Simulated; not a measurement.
# TiO2 (I4_1/amd): the host for defect calculations

Aim: the runs on the perfect crystal TiO2 (I4_1/amd) that a defect calculation needs first.

Calculated with an electronic-structure code; plane-wave PAW DFT, r2SCAN; relaxation of the host's cell and atoms; PAW set soft_1, in the first sound run; inputs show where later runs differ.

Experimental background.

For TiO2, anatase (single crystal, quoted from earlier work), “Preparation of hydrogen, fluorine and chlorine doped and co-doped titanium dioxide photocatalysts: a theoretical and experimental approach” (2021, pmc:7952686) quotes earlier work: lattice constant a (a = b, tetragonal cell) 3.782 Å [literature value quoted in the paper's theory part]; lattice constant c (c, tetragonal cell) 9.502 Å [literature value quoted in the paper's theory part].

For TiO2, anatase (commercial anatase powder, 20 nm crystallites), “Olive Leaves as Biotemplates for Enhanced Solar-Light Harvesting by a Titania-Based Solid” (2020, pmc:7353264) gives, by diffuse reflectance UV-Vis: band gap (optical gap from modified Kubelka-Munk plot, exponent 1/2 (indirect)) 3.22 eV [commercial anatase powder, 20 nm crystallites; Tauc-type extrapolated optical gap …].

Most raw output is cut from this account.

### Step 1. The starting structure

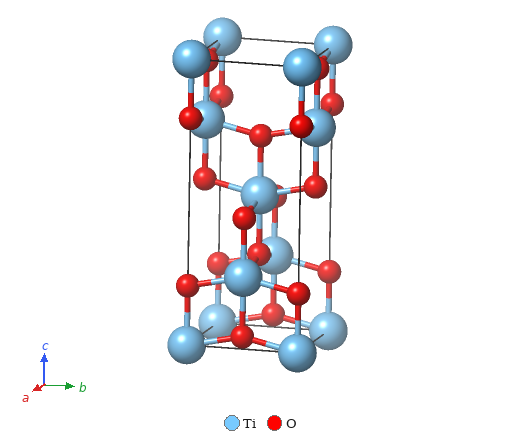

Start, viewed slightly off an axis; titanium blue, oxygen red. This picture shows the conventional cell, with its axes. Some periodic images of atoms are drawn too.

### Step 2. Host cell relaxation

Cell and atoms are relaxed together, until forces and stress fall under their thresholds.

Contents of cell/input.yaml:

```yaml
crystal:
  lattice:
    - [-1.8912698, 1.8912698, 4.8075108]
    - [1.8912698, -1.8912698, 4.8075108]
    - [1.8912698, 1.8912698, -4.8075108]
  atoms:
    - { symbol: Ti, position: [0.0, 0.0, 0.0] }
    - { symbol: Ti, position: [0.75, 0.25, 0.5] }
    - { symbol: O, position: [0.95715212, 0.45715212, 0.5] }
    - { symbol: O, position: [0.20715212, 0.20715212, 0.0] }
    - { symbol: O, position: [0.54284788, 0.04284788, 0.5] }
    - { symbol: O, position: [0.79284788, 0.79284788, 0.0] }
basis:
  ecutwfc: 500
  xc_grid: 2
hamiltonian:
  xc: r2scan
  pseudopotentials: { kind: paw, paw: { folder: soft_1 } }
kpoints:
  mp_grid: { grid: [10, 10, 10] }
scf:
  occupations: { method: fixed }
  max_iter: 100
relax:
  f_tol: 0.005
  max_steps: 60
  cell: {}
output:
  forces: true
  stress: true
checkpoint:
  write: "../cell.run"
  compress: false
  write_wavefunctions: false
  write_every: 100000
```

Run with:

```sh
> dft run input.yaml --threads 32 --pin off --max-ram 56524MiB --backend cuda --events-out ev --progress --plain --runs-dir out --max-vram 78GiB
```

The job ended after 5.2 s (1 × NVIDIA GB200 with 32 threads of Arm Neoverse V2, shared host; peak memory 1 GiB).

The steps of the relaxation:

```csv
step,energy less that of the first step (eV),largest force component (eV/Å),pressure (GPa),volume (Å³)
1,0.0000,0.0405,-1.14,68.78
2,-0.0014,0.0149,-0.33,68.54
3,-0.0016,0.0016,0.01,68.43
4*,-0.0013,0.0016,0.01,68.43
```

Relaxation steps marked * repeat the geometry before them on a plane-wave basis chosen anew for their cell, so energy and pressure can jump there.

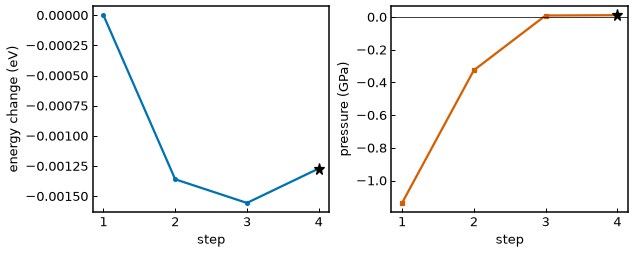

Energy and pressure along the relaxation. Stars mark steps on a basis chosen anew.

```csv
"conventional cell, symmetrised",before,after,change
a (Å),3.783,3.777,-0.1 %
b (Å),3.783,3.777,-0.1 %
c (Å),9.615,9.593,-0.2 %
volume (Å³/atom),11.46,11.41,-0.5 %
```

The relaxed structure:

```xyz
6
Lattice="-1.8886 1.8886 4.7965 1.8886 -1.8886 4.7965 1.8886 1.8886 -4.7965" Properties=species:S:1:pos:R:3 pbc="T T T"
Ti    0.0000    0.0000    0.0000
Ti    0.0000    1.8886    2.3983
O     0.0000    1.8886    4.3856
O     0.0000    0.0000    1.9873
O     0.0000    1.8886    0.4110
O     0.0000    0.0000    7.6058
```

Numbers from this step:

| Quantity | Value |
| --- | --- |
| pressure | 0.01111 GPa |

The relaxation ends with a largest force component of 0.0016 eV/Å and a pressure of 0.01 GPa.

### Step 3. Dielectric tensors of the host

The response to a uniform electric field gives the electronic dielectric tensor.

This step: plane-wave PAW DFPT, PBEsol; dielectric tensors, Born charges and zone-centre modes of the host; PAW set soft_1.

Contents of eps/input.yaml:

```yaml
crystal:
  lattice:
    - [-1.8886139071, 1.8886139071, 4.7965469208]
    - [1.8886139071, -1.8886139071, 4.7965469208]
    - [1.8886139071, 1.8886139071, -4.7965469208]
  atoms:
    - { symbol: Ti, position: [0.0, 0.0, 0.0] }
    - { symbol: Ti, position: [0.75, 0.25, 0.5] }
    - { symbol: O, position: [0.9571603797, 0.4571603797, 0.5] }
    - { symbol: O, position: [0.2071603797, 0.2071603797, 0.0] }
    - { symbol: O, position: [0.5428396203, 0.0428396203, 0.5] }
    - { symbol: O, position: [0.7928396203, 0.7928396203, 0.0] }
basis:
  ecutwfc: 420
hamiltonian:
  xc: pbesol
  pseudopotentials: { kind: paw, paw: { folder: soft_1 }, xc_functional: pbe }
kpoints:
  mp_grid: { grid: [9, 9, 9] }
scf:
  occupations: { method: fixed }
  max_iter: 100
phonons:
  method: dfpt
  dielectric: true
  rigid_motions: translations
```

Wall time 22 s (1 × NVIDIA GB200 with 32 threads); peak memory 3.6 GiB; 3.4 min of CPU time.

Electronic dielectric tensor:

```
6.86 0.00 0.00
0.00 6.86 0.00
0.00 0.00 6.30
```

Static dielectric tensor:

```
65.68  0.00  0.00
 0.00 65.68  0.00
 0.00  0.00 30.22
```

The principal values of the electronic dielectric tensor are 6.30, 6.86 and 6.86. The principal values of the static dielectric tensor are 30.22, 65.68 and 65.68.

### Step 4. Primitive cell on a dense mesh

A dense mesh gives the host's converged energy, against which the supercell's sampling is tested.

This step: plane-wave PAW DFT, r2SCAN; single point of the host's primitive cell on a dense mesh; PAW set soft_1.

Contents of dense/input.yaml:

```yaml
crystal:
  lattice:
    - [-1.8886139071, 1.8886139071, 4.7965469208]
    - [1.8886139071, -1.8886139071, 4.7965469208]
    - [1.8886139071, 1.8886139071, -4.7965469208]
  atoms:
    - { symbol: Ti, position: [0.0, 0.0, 0.0] }
    - { symbol: Ti, position: [0.75, 0.25, 0.5] }
    - { symbol: O, position: [0.9571603797, 0.4571603797, 0.5] }
    - { symbol: O, position: [0.2071603797, 0.2071603797, 0.0] }
    - { symbol: O, position: [0.5428396203, 0.0428396203, 0.5] }
    - { symbol: O, position: [0.7928396203, 0.7928396203, 0.0] }
basis:
  ecutwfc: 500
  xc_grid: 2
hamiltonian:
  xc: r2scan
  pseudopotentials: { kind: paw, paw: { folder: soft_1 } }
kpoints:
  mp_grid: { grid: [10, 10, 10] }
scf:
  occupations: { method: fermi_dirac, width: 0.01 }
  max_iter: 80
```

It took 1.7 s on 1 × NVIDIA GB200 with 32 threads; peak memory 1 GiB; 3.5 s of CPU time.

### Step 5. Self-consistent run

This step: plane-wave PAW DFT, r2SCAN; single point of the defect-free supercell, a test of its k-points; PAW set soft_1.

System of this step: TiO2 (I4_1/amd). The cell holds 96 atoms: 32 Ti and 64 O. Cell: a = 10.684 Å, b = 10.684 Å, c = 9.593 Å, α = 90.0°, β = 90.0°, γ = 90.0°.

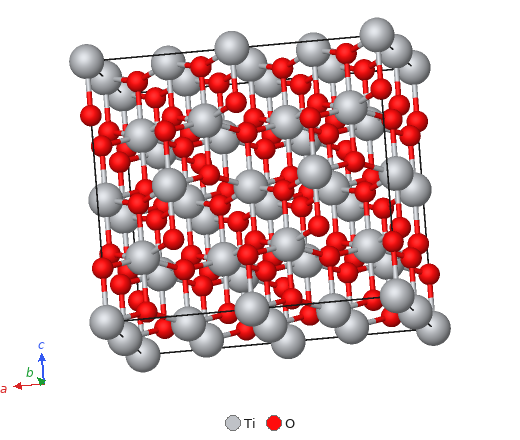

The cell of this step (titanium light grey, oxygen red). Some periodic images of atoms are drawn too.

Contents of pristine.sampling/input.yaml:

```yaml
crystal:
  lattice:
    - [7.5544556283, 7.5544556283, 0.0]
    - [-7.5544556283, 7.5544556283, 0.0]
    - [0.0, 0.0, 9.5930938415]
  atoms:
    - { symbol: Ti, position: [0.0, 0.0, 0.0] }
    - { symbol: Ti, position: [0.0, 0.25, 0.5] }
    - { symbol: Ti, position: [0.25, 0.0, 0.5] }
    - { symbol: Ti, position: [0.25, 0.25, 0.0] }
    - { symbol: Ti, position: [0.125, 0.125, 0.25] }
    - { symbol: Ti, position: [0.125, 0.375, 0.75] }
    - { symbol: Ti, position: [0.375, 0.125, 0.75] }
    - { symbol: Ti, position: [0.375, 0.375, 0.25] }
    - { symbol: O, position: [0.125, 0.125, 0.4571603797] }
    - { symbol: O, position: [0.125, 0.375, 0.9571603797] }
    - { symbol: O, position: [0.375, 0.125, 0.9571603797] }
    - { symbol: O, position: [0.375, 0.375, 0.4571603797] }
    - { symbol: O, position: [0.0, 0.0, 0.2071603797] }
    - { symbol: O, position: [0.0, 0.25, 0.7071603797] }
    - { symbol: O, position: [0.25, 0.0, 0.7071603797] }
    - { symbol: O, position: [0.25, 0.25, 0.2071603797] }
    - { symbol: O, position: [0.125, 0.125, 0.0428396203] }
    - { symbol: O, position: [0.125, 0.375, 0.5428396203] }
    - { symbol: O, position: [0.375, 0.125, 0.5428396203] }
    - { symbol: O, position: [0.375, 0.375, 0.0428396203] }
    - { symbol: O, position: [0.0, 0.0, 0.7928396203] }
    - { symbol: O, position: [0.0, 0.25, 0.2928396203] }
    - { symbol: O, position: [0.25, 0.0, 0.2928396203] }
    - { symbol: O, position: [0.25, 0.25, 0.7928396203] }
    - { symbol: Ti, position: [0.0, 0.5, 0.0] }
    - { symbol: Ti, position: [0.0, 0.75, 0.5] }
    - { symbol: Ti, position: [0.25, 0.5, 0.5] }
    - { symbol: Ti, position: [0.25, 0.75, 0.0] }
    - { symbol: Ti, position: [0.125, 0.625, 0.25] }
    - { symbol: Ti, position: [0.125, 0.875, 0.75] }
[... 60 atom lines left out ...]
    - { symbol: O, position: [0.875, 0.625, 0.5428396203] }
    - { symbol: O, position: [0.875, 0.875, 0.0428396203] }
    - { symbol: O, position: [0.5, 0.5, 0.7928396203] }
    - { symbol: O, position: [0.5, 0.75, 0.2928396203] }
    - { symbol: O, position: [0.75, 0.5, 0.2928396203] }
    - { symbol: O, position: [0.75, 0.75, 0.7928396203] }
basis:
  ecutwfc: 500
  xc_grid: 2
hamiltonian:
  xc: r2scan
  pseudopotentials: { kind: paw, paw: { folder: soft_1 } }
kpoints:
  mp_grid: { grid: [1, 1, 1], shift: [0.25, 0.25, 0.25] }
scf:
  occupations: { method: fermi_dirac, width: 0.01 }
  max_iter: 80
```

Elapsed: 2.2 s, on 1 × NVIDIA GB200 with 32 threads; peak memory 1.5 GiB; 3.9 s of CPU time.

Numbers from this step:

* energy over dense mesh: -7.12e-6 eV/atom

### Step 6. Defect free supercell relaxed from its symmetric sites

This cell, the one that will hold the defects, is built from the relaxed host. Its coarser k-points can move the atoms a little, so it is relaxed from the symmetric sites, as the reference for the test of stability.

This step: plane-wave PAW DFT, r2SCAN; relaxation of the defect-free supercell from its symmetric sites; PAW set soft_1.

pristine.symmetric/input.yaml, as its differences from pristine.sampling/input.yaml of step 5:

```diff
@@ -54 +54,12 @@
   max_iter: 80
+output:
+  forces: true
+relax:
+  f_tol: 0.01
+  max_steps: 60
+  escape_saddle: false
+checkpoint:
+  write: "../pristine.symmetric.run"
+  compress: false
+  write_wavefunctions: false
+  write_every: 100000
```

Wall time 2.5 s (1 × NVIDIA GB200 with 32 threads); peak memory 1.4 GiB.

No atom moved by 0.005 Å in the relaxation.

### Step 7. Defect free supercell relaxed from displaced atoms

This step: plane-wave PAW DFT, r2SCAN; relaxation of the defect-free supercell from random displacements, a test of the host's stability; PAW set soft_1.

pristine.rattled/input.yaml, as its differences from pristine.symmetric/input.yaml of step 6:

```diff
@@ -58,6 +58,6 @@
   f_tol: 0.01
-  max_steps: 60
-  escape_saddle: false
+  max_steps: 120
+  random_displacement: { amplitude: 0.08, seed: 9425 }
 checkpoint:
-  write: "../pristine.symmetric.run"
+  write: "../pristine.rattled.run"
   compress: false
```

Elapsed: 5.4 s, on 1 × NVIDIA GB200 with 32 threads; peak memory 1.4 GiB; 20 s of CPU time.

Relaxation path:

| step | energy less that of the first step (eV) | largest force component (eV/Å) |
| --- | --- | --- |
| 1 | 0.0000 | 2.8978 |
| 2 | -3.2606 | 1.2323 |
| 3 | -4.3345 | 0.0565 |
| 4 | -4.3345 | 0.0565 |
| 5 | -4.3374 | 0.0401 |
| 6 | -4.3395 | 0.0042 |
| 7 | -4.3395 | 0.0043 |

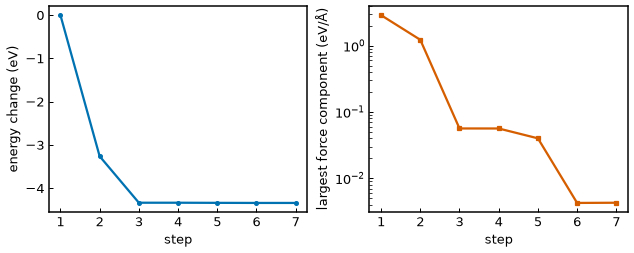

Energy and largest force along the relaxation.

The relaxation ends 45 meV an atom lower than the displaced start, with a largest force component of 0.0043 eV/Å.

### Step 8. Outcome

```yaml
primitive_cell_vectors_lengths: 5.490, 5.490, 5.490 Å
electronic_dielectric_constant: principal values (6.30, 6.86, 6.86)
static_dielectric_constant: principal values (30.22, 65.68, 65.68)
gap_on_the_k_mesh_of_the_response_run_pbesol: 2.11 eV
supercell_relaxed_in_its_symmetry_less_the_displaced_and_relaxed_one: 0.000 eV
energy_an_atom_at_one_point_at_less_that_on_the_dense_mesh: 0.000 eV
```

In words: Step 7: The energy fell by 4.339 eV from the randomly displaced start; the atoms end within 0.005 Å of the sites as typed, once the mean shift is taken out. The displaced cell ends within 0.01 eV of the symmetric one relaxed in its symmetry, so no lower structure shows in this supercell. The k-mesh can miss the band edges, so this gap is an upper bound at this level. All at zero temperature.

Comparison with the measured values:

```
                         quantity  measured           r2SCAN           PBEsol
           lattice constant a (Å)     3.782   3.777 (-0.1 %)                -
           lattice constant c (Å)     9.502   9.593 (+1.0 %)                -
band gap (gap on the k-mesh) (eV)      3.22  2.55 (-0.67 eV)  2.11 (-1.11 eV)
```

Measured values from pmc:7952686 (2021) and pmc:7353264 (2020).

How well it matches: The lattice constant a is off by -0.1 %: good agreement. The lattice constant c is off by +1.0 %: fair agreement. For the band gap, of the levels listed nearest comes r2SCAN (-0.67 eV) and farthest PBEsol (-1.11 eV). Local and semilocal functionals usually give gaps below the measured ones. The computed gap is read on a k-mesh, which can miss the band edges. An optical gap can lie under the band gap by the exciton's binding. Zero-point and thermal motion shift the measured gap. The grades are ours: good and fair within 0.7 and 1.5 % for the lattice constant a and 0.8 and 2 % for the lattice constant c. For lattice constants the calculation has a static lattice, without zero-point motion or thermal expansion.

[Logs are printed without paths, hosts, clocks, repeated set-up lines and the standing remarks that a program may print on its own settings, such as how far it seeks lower states.]

[Hosts, paths, dates, database ids (printed as entryN), source tags and the programs' standing remarks are cut or masked in the printed files.]

[Runs of the host that timed out are not shown.]

[For some hosts the program warned that the k-mesh of the response run may be too coarse for force constants and the static dielectric constant; such warnings are not always shown.]
